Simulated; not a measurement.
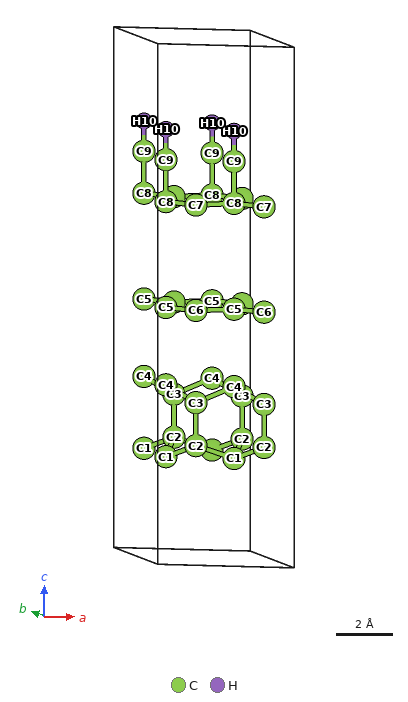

*The input geometry (ball-and-stick view of the 2 × 2 repeat of the cell, with the vacuum cut short, seen slightly off an axis; atoms are numbered from 1 in the order of the input). An atom can appear more than once, as a periodic image.*

Near neighbours in the periodic cell (some may lie outside the picture): C has 3 C at 1.44 to 1.53 Å; C has 4 C at 1.44 to 1.56 Å; C has 1 C at 1.52 Å and 1 H at 1.10 Å; H has 1 C at 1.10 Å.

**Geometry relaxation, with input and output: C9H (part 1 of 5)**

The run: geometry relaxation of C9H (slab, 10 atoms in the cell). Method and program: DFT PBEsol, scalar-relativistic, plane waves, PAW, spin-polarised.

The structure derives from an entry of the Crystallography Open Database. The input holds or restrains some coordinates. Forces given for the steps count only the free coordinates. It belongs to a series of runs on one base structure; here: CH put at a top C site. Figures and captions count atoms from 1; the log counts them from 0 in places.

**The input**
```yaml
crystal:
  lattice:
    - [2.4988149563, 0.0, 0.0]
    - [-1.2494074781, 2.1640372315, 0.0]
    - [0.0, 0.0, 26.863868273]
  atoms:
    - { symbol: C, position: [0.3333333333, 0.6666666667, 0.316410128] }
    - { symbol: C, position: [0.6666666667, 0.3333333333, 0.3358643168] }
    - { symbol: C, position: [0.6666666667, 0.3333333333, 0.3938531014] }
    - { symbol: C, position: [0.3333333333, 0.6666666667, 0.4133072902] }
    - { symbol: C, position: [0.3333333333, 0.6666666667, 0.5176785581] }
    - { symbol: C, position: [0.6666666667, 0.3333333333, 0.51823972] }
    - { symbol: C, position: [0.6666666667, 0.3333333333, 0.6603524978] }
    - { symbol: C, position: [0.3333333333, 0.6666666667, 0.6603558206] }
    - { symbol: C, position: [0.3333333333, 0.6666666667, 0.7169373965], spin: 1.0 }
    - { symbol: H, position: [0.3333333333, 0.6666666667, 0.7578845895] }
basis:
  ecutwfc: 420
kpoints:
  mp_grid: { grid: [12, 12, 1] }
hamiltonian:
  xc: pbesol
scf:
  occupations: { method: gaussian, width: 0.05 }
output:
  forces: true
  eigenvalues: true
  populations: true
  write_density: true
  write_potential: true
  elf: true
  volumetric_format: npy
magnetization:
  spin_polarized: true
relax:
  adjacent_minimum: "off"
  f_tol: 0.03
  max_steps: 70
  constraints: [{ sites: [0, 1, 2, 3] }]
efield:
  axis: 3
  dipole_correction: true
  ramp_width: 0.04
```

Launch command:
```bash
dft run input.yaml --threads 2 --pin off --max-ram 5120MiB --backend cpu --events-out ev --progress --plain --runs-dir out
```

**Log**
```
Engine: dft, x86_64-unknown-linux-gnu
Pseudopotentials: kind: paw
Pseudopotential: C, paw, valence charge 4, recommended cutoff 420 eV (normal), C.paw
Pseudopotential: H, paw, valence charge 1, recommended cutoff 420 eV (normal), H.paw
Functional definition: PBEsol
  exchange = pbesol_x
  correlation = pbesol_c
Crystal: 10 atoms, lattice volume = 145.267 Å³
Basis set: ecut = 420 eV, 2807 PW (Γ), exchange–correlation on 36×36×360 points (8 copies of the dense FFT grid, shifted against one another)
Bands: 29, of which v1, the nominal top of the filled ones, is band 19 counted from 1 (18 counted from 0)
Symmetry: 6 space group operations
k-points: 19 of 144 (time reversal used)
Non-local potential: C, projectors of the file, l = 0: 2, l = 1: 2, l = 2: 1
Non-local potential: H, projectors of the file, l = 0: 2, l = 1: 1
PAW form: soft (Blöchl's): semilocal exchange-correlation on the pseudo side does not see the compensation charge
PAW frozen core: C, regenerated for the run's functional, and the local potential with it (the file was generated under x = pbe(κ = 0.804, μ = 0.2195149727645171), c = pbe(β = 0.06672455060314922))
PAW one-centre angular grid: C, 110 points (default); XC on 64 Gauss nodes
PAW one-centre angular grid: H, 110 points (default); XC on 64 Gauss nodes
Starting moments: Σ|m| = 1 μB on 1 of 10 sites
Initial wavefunctions: pseudopotential atomic-orbital guess
Functional: x = pbesol(κ = 0.804, μ = 0.12345679012345678), c = pbesol(β = 0.046)
```

Timing: the PBEsol relaxation behind this (10 atoms in its input) needed 3.9 min of wall time on 2 threads of Intel Xeon Platinum 8559C (Emerald Rapids), with a peak memory of 0.49 GiB. The host was shared, so the time is rough. The program was a development build.
